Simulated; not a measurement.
**Geometry relaxation, with input and output: CH₄AlClO**

- system: CH₄AlClO
- method: RKS PBE0-D4/def2-TZVP

Figures and captions count atoms from 1; the log counts them from 0 in places.

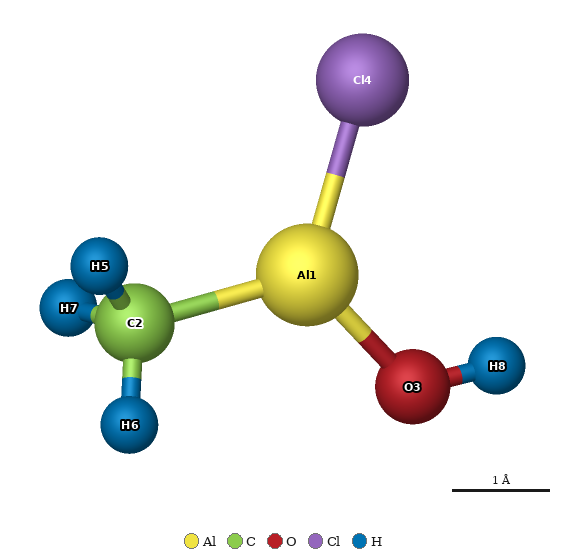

Figure 1. The starting structure (ball-and-stick view, seen at a tilt; atoms are numbered from 1 in the order of the input). Sticks mark near contacts. Bond lengths as drawn: Al–C 1.93 Å, Al–Cl 2.11 Å, Al–O 1.69 Å, C–H 1.09 Å and H–O 0.96 Å.

### Input
```yaml
crystal:
  periodic: [false, false, false]
  atoms:
    - {symbol: Al, position_ang: [-0.382941, -0.507166, 0.201273]}
    - {symbol: C, position_ang: [0.258895, 0.165349, -1.490085]}
    - {symbol: O, position_ang: [-1.689246, 0.234524, 0.981064]}
    - {symbol: Cl, position_ang: [0.361509, -2.307980, 1.011299]}
    - {symbol: H, position_ang: [1.343642, 0.063521, -1.574509]}
    - {symbol: H, position_ang: [-0.003915, 1.217400, -1.623471]}
    - {symbol: H, position_ang: [-0.182560, -0.394204, -2.320218]}
    - {symbol: H, position_ang: [-2.083337, -0.111348, 1.780224]}
basis:
  gaussian: {orbitals: def2-TZVP}
hamiltonian: {xc: pbe0, dispersion: d4}
relax: {f_tol: 0.005, max_steps: 200}
```

Run as:
```bash
dft run in.yaml --threads 4 --pin off --events-out ev --progress --plain --max-ram 9574MiB
```

### What the program printed
```
Functional definition: PBE0
  name "PBE0"
  cite "Adamo & Barone, J. Chem. Phys. 110, 6158 (1999) doi:10.1063/1.478522"
  cite "Perdew, Burke & Ernzerhof, Phys. Rev. Lett. 77, 3865 (1996) doi:10.1103/PhysRevLett.77.3865"
  parent pbe
  parameter a = 0.25
  parameter kappa = 0.804
  parameter beta = 0.06672455060314922
  exchange = (1 - a)*pbe_x(kappa = kappa, mu = beta*pi^2/3) + a*exact_x
  correlation = pbe_c(beta = beta)
1054 factors; their error is unknown
mean field evaluation 1: about -22253.3231 eV, gradient 7.5e1 eV
mean field evaluation 2: about -22237.8002 eV, gradient 1.1e2 eV
mean field evaluation 4: about -22263.8035 eV, gradient 5.5e0 eV
mean field evaluation 8: about -22263.9219 eV, gradient 2.7e-1 eV
mean field evaluation 16: about -22263.9220 eV, gradient 1.9e-5 eV
mean field -22263.92203266 eV, -818.1840436717 hartree, gradient 1.9e-5 eV, S^2 0.000000; 0 other end points of the search recorded, 0 dependent functions left out
the calculation of the forces begins
reference -22263.92206273 eV, -818.1840447768 hartree; 24, 24 occupied and 136, 136 virtual orbitals, 1054 factors
relax step   1: F+E_penalty+E_count = -22264.04445221 eV  Δ(F+E_penalty+E_count) = +0.000e0 eV  max|allowed force component| = 2.202e-1 eV/Å  Δτ_max = 0.0000 Å  (27 SCF iters, accepted)
these checks for a lower state are left out or cut short: starts, cluster_reference, orbital_swaps, neighbouring_geometries, increment
1054 factors; their error is unknown
mean field -22263.92856679 eV, -818.1842837967 hartree, gradient 1.7e-5 eV, S^2 0.000000; 0 other end points of the search recorded, 0 dependent functions left out
[... from here on the field's lines of each further geometry are left out, up to the last ...]
relax step   2: F+E_penalty+E_count = -22264.05091872 eV  Δ(F+E_penalty+E_count) = -6.467e-3 eV  max|allowed force component| = 1.249e-1 eV/Å  Δτ_max = 0.0714 Å  (30 SCF iters, accepted)
relax step   3: F+E_penalty+E_count = -22264.05298171 eV  Δ(F+E_penalty+E_count) = -2.063e-3 eV  max|allowed force component| = 6.189e-2 eV/Å  Δτ_max = 0.0169 Å  (31 SCF iters, accepted)
relax step   4: F+E_penalty+E_count = -22264.05333394 eV  Δ(F+E_penalty+E_count) = -3.522e-4 eV  max|allowed force component| = 4.562e-2 eV/Å  Δτ_max = 0.0088 Å  (31 SCF iters, accepted)
relax step   5: F+E_penalty+E_count = -22264.05359574 eV  Δ(F+E_penalty+E_count) = -2.618e-4 eV  max|allowed force component| = 2.435e-2 eV/Å  Δτ_max = 0.0142 Å  (31 SCF iters, accepted)
relax step   6: F+E_penalty+E_count = -22264.05379333 eV  Δ(F+E_penalty+E_count) = -1.976e-4 eV  max|allowed force component| = 1.059e-2 eV/Å  Δτ_max = 0.0206 Å  (31 SCF iters, accepted)
relax step   7: F+E_penalty+E_count = -22264.05394696 eV  Δ(F+E_penalty+E_count) = -1.536e-4 eV  max|allowed force component| = 2.846e-2 eV/Å  Δτ_max = 0.0401 Å  (30 SCF iters, accepted)
relax step   8: F+E_penalty+E_count = -22264.05402935 eV  Δ(F+E_penalty+E_count) = -8.238e-5 eV  max|allowed force component| = 2.046e-2 eV/Å  Δτ_max = 0.0071 Å  (32 SCF iters, accepted)
relax step   9: F+E_penalty+E_count = -22264.05428755 eV  Δ(F+E_penalty+E_count) = -2.582e-4 eV  max|allowed force component| = 2.884e-2 eV/Å  Δτ_max = 0.0472 Å  (30 SCF iters, accepted)
relax step  10: F+E_penalty+E_count = -22264.05441396 eV  Δ(F+E_penalty+E_count) = -1.264e-4 eV  max|allowed force component| = 3.674e-2 eV/Å  Δτ_max = 0.0331 Å  (30 SCF iters, accepted)
relax step  11: F+E_penalty+E_count = -22264.05451172 eV  Δ(F+E_penalty+E_count) = -9.776e-5 eV  max|allowed force component| = 2.816e-2 eV/Å  Δτ_max = 0.0168 Å  (31 SCF iters, accepted)
relax step  12: F+E_penalty+E_count = -22264.05447826 eV  Δ(F+E_penalty+E_count) = +3.346e-5 eV  max|allowed force component| = 2.973e-2 eV/Å  Δτ_max = 0.0283 Å  (30 SCF iters, rejected (line search))
relax step  13: F+E_penalty+E_count = -22264.05460481 eV  Δ(F+E_penalty+E_count) = -9.309e-5 eV  max|allowed force component| = 6.334e-3 eV/Å  Δτ_max = 0.0137 Å  (31 SCF iters, accepted)
relax step  14: F+E_penalty+E_count = -22264.05462661 eV  Δ(F+E_penalty+E_count) = -2.180e-5 eV  max|allowed force component| = 7.082e-3 eV/Å  Δτ_max = 0.0138 Å  (31 SCF iters, accepted)
relax step  15: F+E_penalty+E_count = -22264.05463941 eV  Δ(F+E_penalty+E_count) = -1.281e-5 eV  max|allowed force component| = 9.142e-3 eV/Å  Δτ_max = 0.0150 Å  (31 SCF iters, accepted)
relax step  16: F+E_penalty+E_count = -22264.05464763 eV  Δ(F+E_penalty+E_count) = -8.217e-6 eV  max|allowed force component| = 8.351e-3 eV/Å  Δτ_max = 0.0059 Å  (32 SCF iters, accepted)
relax step  17: F+E_penalty+E_count = -22264.05466060 eV  Δ(F+E_penalty+E_count) = -1.297e-5 eV  max|allowed force component| = 4.592e-3 eV/Å  Δτ_max = 0.0114 Å  (30 SCF iters, accepted)
the calculation of the forces begins
reference -22263.93216551 eV, -818.1844160471 hartree; 24, 24 occupied and 136, 136 virtual orbitals, 1054 factors
relax step  18: F+E_penalty+E_count = -22264.05466347 eV  Δ(F+E_penalty+E_count) = -2.868e-6 eV  max|allowed force component| = 3.342e-3 eV/Å  Δτ_max = 0.0069 Å  (32 SCF iters, accepted)
```

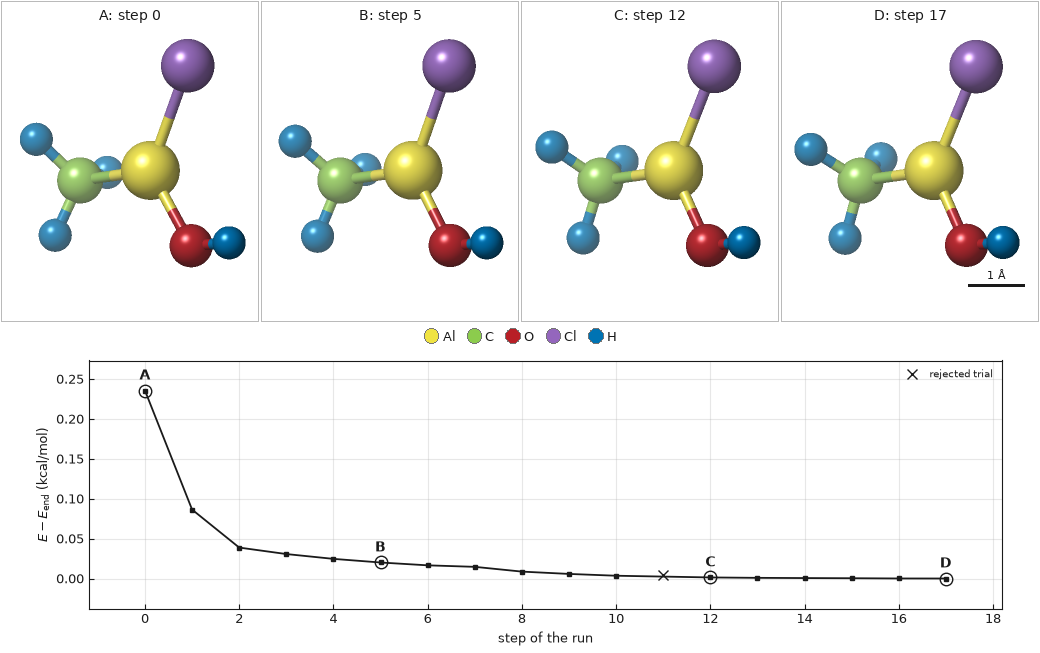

Figure 2. Frames of the relaxation (ball-and-stick view, seen at a tilt) above the curves, on which the letters mark them (the first geometry is step 0 here and step 1 in the log).

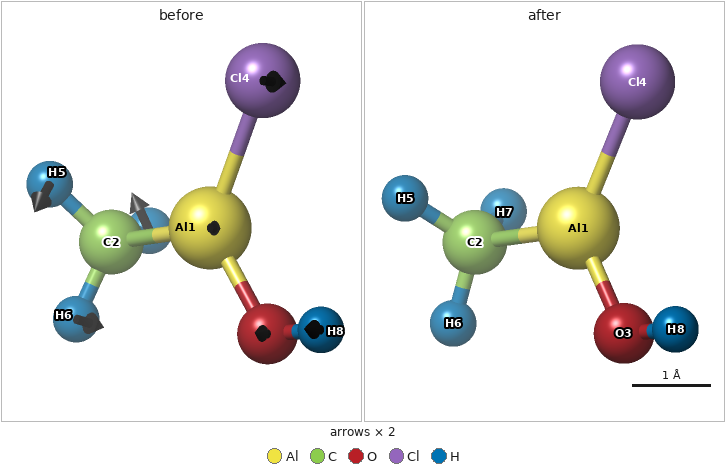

Figure 3. Before (left) and after (right) the relaxation, at one scale (ball-and-stick view, seen at a tilt). The black arrows give the displacements, magnified 2 times. The largest moves after the best rigid fit, 0.27 Å, are those of H5 and H7. Largest moves by element: H 0.27 Å, Cl 0.21 Å, O 0.12 Å, Al 0.09 Å, C 0.01 Å. Among the contacts that change: Al1–Cl4 2.110 → 2.105 Å. The energy falls by 0.24 kcal/mol in 17 geometry steps. The largest force component goes from 0.22 to 0.0033 eV/Å. The line search rejected the trial step at point 11 (counted from 0) and went back. (Atoms are counted from 1 in the order of the input.)

```
1054 factors; their error is unknown
mean field -22263.93213537 eV, -818.1844149397 hartree, gradient 4.8e-5 eV, S^2 0.000000; 1 other end points of the search recorded, 0 dependent functions left out
the calculation of the forces begins
reference -22263.93216551 eV, -818.1844160471 hartree; 24, 24 occupied and 136, 136 virtual orbitals, 1054 factors
Total energy: -22264.05469360 eV, -818.1889188716 hartree
Atom 0 at    -0.447130    -0.554506     0.153182 Å, force     0.002059     0.001693    -0.002859 eV/Å
Atom 1 at     0.249819     0.163187    -1.496673 Å, force    -0.000592    -0.002083    -0.000265 eV/Å
Atom 2 at    -1.606270     0.291601     1.043886 Å, force    -0.003342    -0.000910     0.002302 eV/Å
Atom 3 at     0.209469    -2.409470     0.899961 Å, force     0.000380    -0.001457     0.000015 eV/Å
Atom 4 at     1.333981     0.292712    -1.436708 Å, force    -0.000271     0.000348    -0.000164 eV/Å
Atom 5 at    -0.200279     1.129428    -1.732701 Å, force     0.000131    -0.000463     0.001077 eV/Å
Atom 6 at     0.057963    -0.519545    -2.329105 Å, force     0.000318     0.000966     0.001298 eV/Å
Atom 7 at    -1.975506    -0.033312     1.863735 Å, force     0.001318     0.001905    -0.001404 eV/Å
Dipole moment:    -0.046603     0.126255    -0.049693 e Å
```

### Trajectory as extended XYZ (Å, eV, eV/Å), 18 frames, from step=1 to step=18
```
8
Properties=species:S:1:pos:R:3:forces:R:3 step=1 energy=-22264.04445
Al   -0.3829   -0.5072    0.2013   -0.2202  -0.1849  -0.0914
C     0.2589    0.1653   -1.4901    0.0989   0.1051   0.0527
O    -1.6892    0.2345    0.9811    0.1300   0.0034  -0.0114
Cl    0.3615   -2.3080    1.0113    0.0116   0.1111   0.0109
H     1.3436    0.0635   -1.5745   -0.0064   0.0046  -0.0161
H    -0.0039    1.2174   -1.6235    0.0028  -0.0093  -0.0038
H    -0.1826   -0.3942   -2.3202   -0.0191  -0.0311   0.0393
H    -2.0833   -0.1113    1.7802    0.0024   0.0011   0.0198
8
Properties=species:S:1:pos:R:3:forces:R:3 step=2 energy=-22264.05092
Al   -0.4283   -0.5484    0.1645   -0.0002   0.1143   0.1249
C     0.2584    0.1660   -1.4926   -0.0159  -0.0106  -0.0113
O    -1.6639    0.2542    1.0014    0.0580  -0.1060  -0.1004
Cl    0.3568   -2.3097    1.0132   -0.0378   0.0167  -0.0325
H     1.3475    0.0897   -1.5510   -0.0376  -0.0189   0.0199
H    -0.0274    1.2118   -1.6279   -0.0109  -0.0276   0.0141
H    -0.1505   -0.4035   -2.3332    0.0236   0.0168  -0.0285
H    -2.0705   -0.1000    1.7911    0.0208   0.0154   0.0137
8
Properties=species:S:1:pos:R:3:forces:R:3 step=3 energy=-22264.05298
Al   -0.4181   -0.5384    0.1727   -0.0547   0.0301   0.0453
C     0.2582    0.1657   -1.4923    0.0060   0.0138   0.0052
O    -1.6750    0.2455    0.9921    0.0601  -0.0619  -0.0423
Cl    0.3551   -2.3094    1.0112   -0.0142   0.0253  -0.0114
H     1.3463    0.0850   -1.5531   -0.0157  -0.0081   0.0067
H    -0.0241    1.2123   -1.6269   -0.0052  -0.0145   0.0067
H    -0.1543   -0.4018   -2.3322    0.0096   0.0019  -0.0086
H    -2.0661   -0.0988    1.7941    0.0141   0.0134  -0.0016
8
Properties=species:S:1:pos:R:3:forces:R:3 step=4 energy=-22264.05333
Al   -0.4196   -0.5389    0.1717   -0.0456   0.0187   0.0217
C     0.2577    0.1654   -1.4925    0.0016   0.0086   0.0024
O    -1.6779    0.2424    0.9890    0.0413  -0.0428  -0.0143
Cl    0.3522   -2.3095    1.0096   -0.0051   0.0127  -0.0035
H     1.3460    0.0871   -1.5492   -0.0069  -0.0038   0.0038
H    -0.0271    1.2112   -1.6271   -0.0028  -0.0078   0.0035
H    -0.1499   -0.4025   -2.3345    0.0075   0.0013  -0.0032
H    -2.0595   -0.0951    1.7985    0.0101   0.0131  -0.0105
8
Properties=species:S:1:pos:R:3:forces:R:3 step=5 energy=-22264.05360
Al   -0.4248   -0.5421    0.1678   -0.0100   0.0107  -0.0035
C     0.2564    0.1649   -1.4931   -0.0078  -0.0055  -0.0067
O    -1.6792    0.2397    0.9866    0.0019  -0.0171   0.0244
Cl    0.3471   -2.3106    1.0072    0.0030  -0.0068   0.0030
H     1.3455    0.0929   -1.5407    0.0013   0.0018   0.0016
H    -0.0341    1.2088   -1.6282   -0.0001   0.0001  -0.0003
H    -0.1400   -0.4047   -2.3394    0.0065   0.0033   0.0037
H    -2.0488   -0.0888    1.8054    0.0051   0.0135  -0.0222
8
Properties=species:S:1:pos:R:3:forces:R:3 step=6 energy=-22264.05379
Al   -0.4260   -0.5448    0.1659   -0.0069  -0.0021   0.0106
C     0.2554    0.1644   -1.4937   -0.0015   0.0014   0.0007
O    -1.6705    0.2438    0.9922   -0.0002   0.0015   0.0011
Cl    0.3363   -2.3212    0.9984    0.0011  -0.0008  -0.0033
H     1.3460    0.1112   -1.5312    0.0031   0.0007   0.0007
H    -0.0511    1.2028   -1.6351   -0.0011   0.0018  -0.0024
H    -0.1229   -0.4155   -2.3408    0.0018  -0.0027  -0.0038
H    -2.0452   -0.0805    1.8098    0.0037   0.0003  -0.0036
8
Properties=species:S:1:pos:R:3:forces:R:3 step=7 energy=-22264.05395
Al   -0.4298   -0.5499    0.1626    0.0010  -0.0161   0.0210
C     0.2535    0.1634   -1.4943    0.0160   0.0098  -0.0181
O    -1.6564    0.2512    1.0018   -0.0061   0.0225  -0.0165
Cl    0.3162   -2.3412    0.9793   -0.0029   0.0062  -0.0082
H     1.3468    0.1460   -1.5113   -0.0285   0.0019  -0.0014
H    -0.0835    1.1910   -1.6493    0.0075  -0.0202  -0.0036
H    -0.0890   -0.4367   -2.3434    0.0082   0.0111   0.0165
H    -2.0357   -0.0637    1.8202    0.0047  -0.0151   0.0103
8
Properties=species:S:1:pos:R:3:forces:R:3 step=8 energy=-22264.05403
Al   -0.4308   -0.5499    0.1627    0.0030  -0.0120   0.0108
C     0.2532    0.1635   -1.4940    0.0119   0.0073  -0.0157
O    -1.6555    0.2527    1.0032   -0.0071   0.0202  -0.0091
Cl    0.3129   -2.3441    0.9746   -0.0028   0.0038  -0.0045
H     1.3465    0.1514   -1.5077   -0.0205   0.0017  -0.0004
H    -0.0879    1.1889   -1.6534    0.0050  -0.0149  -0.0015
H    -0.0831   -0.4406   -2.3425    0.0059   0.0074   0.0136
H    -2.0332   -0.0617    1.8227    0.0046  -0.0134   0.0066
8
Properties=species:S:1:pos:R:3:forces:R:3 step=9 energy=-22264.05429
Al   -0.4360   -0.5504    0.1610    0.0041   0.0036  -0.0083
C     0.2523    0.1645   -1.4941    0.0024  -0.0067  -0.0288
O    -1.6434    0.2633    1.0156   -0.0121   0.0123   0.0097
Cl    0.2855   -2.3631    0.9498   -0.0001  -0.0040   0.0022
H     1.3456    0.1902   -1.4858   -0.0214   0.0036  -0.0004
H    -0.1200    1.1748   -1.6788    0.0079  -0.0218   0.0070
H    -0.0440   -0.4666   -2.3385    0.0102   0.0195   0.0273
H    -2.0180   -0.0526    1.8364    0.0090  -0.0065  -0.0086
8
Properties=species:S:1:pos:R:3:forces:R:3 step=10 energy=-22264.05441
Al   -0.4403   -0.5505    0.1592    0.0082   0.0073  -0.0129
C     0.2517    0.1646   -1.4945    0.0031  -0.0120  -0.0367
O    -1.6347    0.2720    1.0244   -0.0081   0.0025   0.0121
Cl    0.2653   -2.3757    0.9334   -0.0020  -0.0037   0.0042
H     1.3443    0.2178   -1.4710   -0.0325   0.0033  -0.0004
H    -0.1424    1.1636   -1.6955    0.0116  -0.0257   0.0080
H    -0.0159   -0.4839   -2.3358    0.0128   0.0294   0.0366
H    -2.0061   -0.0479    1.8453    0.0069  -0.0011  -0.0109
8
Properties=species:S:1:pos:R:3:forces:R:3 step=11 energy=-22264.05451
Al   -0.4395   -0.5497    0.1588   -0.0078  -0.0054  -0.0065
C     0.2516    0.1645   -1.4953    0.0100  -0.0021  -0.0244
O    -1.6291    0.2760    1.0282    0.0034   0.0034   0.0018
Cl    0.2518   -2.3830    0.9284    0.0005   0.0047   0.0000
H     1.3431    0.2337   -1.4655   -0.0275   0.0016  -0.0028
H    -0.1546    1.1571   -1.7029    0.0098  -0.0215   0.0065
H    -0.0018   -0.4915   -2.3344    0.0092   0.0207   0.0282
H    -1.9996   -0.0470    1.8482    0.0024  -0.0015  -0.0027
8
Properties=species:S:1:pos:R:3:forces:R:3 step=12 energy=-22264.05448 accepted=F
Al   -0.4451   -0.5532    0.1539    0.0089   0.0047   0.0297
C     0.2505    0.1632   -1.4967    0.0110   0.0105  -0.0165
O    -1.6148    0.2872    1.0378    0.0043  -0.0168  -0.0234
Cl    0.2337   -2.3933    0.9206   -0.0095   0.0103  -0.0114
H     1.3395    0.2589   -1.4532   -0.0262  -0.0060   0.0004
H    -0.1745    1.1457   -1.7137    0.0053  -0.0180   0.0015
H     0.0233   -0.5027   -2.3346    0.0058   0.0112   0.0090
H    -1.9905   -0.0457    1.8514    0.0005   0.0041   0.0106
8
Properties=species:S:1:pos:R:3:forces:R:3 step=13 energy=-22264.05461
Al   -0.4420   -0.5515    0.1565   -0.0028  -0.0021   0.0050
C     0.2512    0.1637   -1.4958    0.0010   0.0020   0.0007
O    -1.6244    0.2801    1.0309    0.0063  -0.0022  -0.0053
Cl    0.2430   -2.3880    0.9241   -0.0017   0.0041  -0.0019
H     1.3408    0.2459   -1.4596   -0.0005  -0.0003   0.0008
H    -0.1640    1.1510   -1.7073   -0.0010   0.0003  -0.0005
H     0.0107   -0.4963   -2.3340    0.0002  -0.0014  -0.0014
H    -1.9933   -0.0448    1.8508   -0.0016  -0.0004   0.0026
8
Properties=species:S:1:pos:R:3:forces:R:3 step=14 energy=-22264.05463
Al   -0.4438   -0.5522    0.1554   -0.0022   0.0005   0.0055
C     0.2509    0.1635   -1.4960    0.0015   0.0028  -0.0030
O    -1.6201    0.2836    1.0340    0.0071  -0.0063  -0.0042
Cl    0.2341   -2.3933    0.9182   -0.0019   0.0031  -0.0016
H     1.3394    0.2580   -1.4533   -0.0047  -0.0004   0.0000
H    -0.1737    1.1456   -1.7136    0.0014  -0.0035  -0.0005
H     0.0229   -0.5026   -2.3331    0.0014   0.0020   0.0016
H    -1.9877   -0.0425    1.8541   -0.0026   0.0018   0.0020
8
Properties=species:S:1:pos:R:3:forces:R:3 step=15 energy=-22264.05464
Al   -0.4452   -0.5529    0.1544   -0.0029   0.0031   0.0039
C     0.2505    0.1634   -1.4963    0.0024   0.0017  -0.0067
O    -1.6152    0.2872    1.0376    0.0061  -0.0091  -0.0013
Cl    0.2242   -2.3992    0.9118   -0.0009   0.0011  -0.0009
H     1.3376    0.2712   -1.4468   -0.0076  -0.0002  -0.0008
H    -0.1841    1.1397   -1.7208    0.0033  -0.0058   0.0003
H     0.0363   -0.5092   -2.3319    0.0021   0.0050   0.0054
H    -1.9820   -0.0400    1.8577   -0.0024   0.0042   0.0001
8
Properties=species:S:1:pos:R:3:forces:R:3 step=16 energy=-22264.05465
Al   -0.4456   -0.5532    0.1541   -0.0028   0.0035   0.0012
C     0.2503    0.1633   -1.4964    0.0015   0.0005  -0.0047
O    -1.6132    0.2883    1.0390    0.0044  -0.0084   0.0009
Cl    0.2203   -2.4016    0.9091   -0.0001  -0.0001  -0.0003
H     1.3368    0.2765   -1.4444   -0.0046   0.0002  -0.0006
H    -0.1881    1.1372   -1.7237    0.0022  -0.0036   0.0005
H     0.0416   -0.5117   -2.3313    0.0013   0.0033   0.0041
H    -1.9801   -0.0387    1.8591   -0.0018   0.0046  -0.0010
8
Properties=species:S:1:pos:R:3:forces:R:3 step=17 energy=-22264.05466
Al   -0.4467   -0.5539    0.1536    0.0002   0.0034  -0.0039
C     0.2500    0.1633   -1.4965   -0.0005  -0.0017  -0.0008
O    -1.6096    0.2902    1.0416    0.0000  -0.0044   0.0046
Cl    0.2135   -2.4064    0.9032    0.0007  -0.0020   0.0010
H     1.3351    0.2865   -1.4395   -0.0003   0.0004   0.0001
H    -0.1955    1.1324   -1.7293    0.0002  -0.0002   0.0006
H     0.0518   -0.5166   -2.3298    0.0002   0.0009   0.0014
H    -1.9766   -0.0353    1.8624   -0.0005   0.0036  -0.0029
8
Properties=species:S:1:pos:R:3:forces:R:3 step=18 energy=-22264.05466
Al   -0.4471   -0.5545    0.1532    0.0021   0.0017  -0.0029
C     0.2498    0.1632   -1.4967   -0.0006  -0.0021  -0.0003
O    -1.6063    0.2916    1.0439   -0.0033  -0.0009   0.0023
Cl    0.2095   -2.4095    0.9000    0.0004  -0.0015   0.0000
H     1.3340    0.2927   -1.4367   -0.0003   0.0003  -0.0002
H    -0.2003    1.1294   -1.7327    0.0001  -0.0005   0.0011
H     0.0580   -0.5195   -2.3291    0.0003   0.0010   0.0013
H    -1.9755   -0.0333    1.8637    0.0013   0.0019  -0.0014
```

### Summary

```json
{"quantity": "outcome", "value": "converged"}
{"quantity": "total energy", "value": "−22264.0547 eV"}
{"quantity": "mean-field energy", "value": "−22263.9322 eV"}
{"quantity": "dispersion energy", "value": "−0.1225 eV"}
{"quantity": "SCF solution under orbital rotations", "value": "stable"}
{"quantity": "largest force (length of the vector) at the end", "value": "0.004 eV/Å"}
{"quantity": "dipole moment", "value": "0.69 D"}
{"quantity": "hardware", "value": "4 threads of Intel Xeon @ 2.50GHz, 180 GiB of memory available, shared host"}
{"quantity": "wall time", "value": "61 s (CPU time 3.5 min)"}
{"quantity": "peak memory", "value": "0.49 GiB"}
```
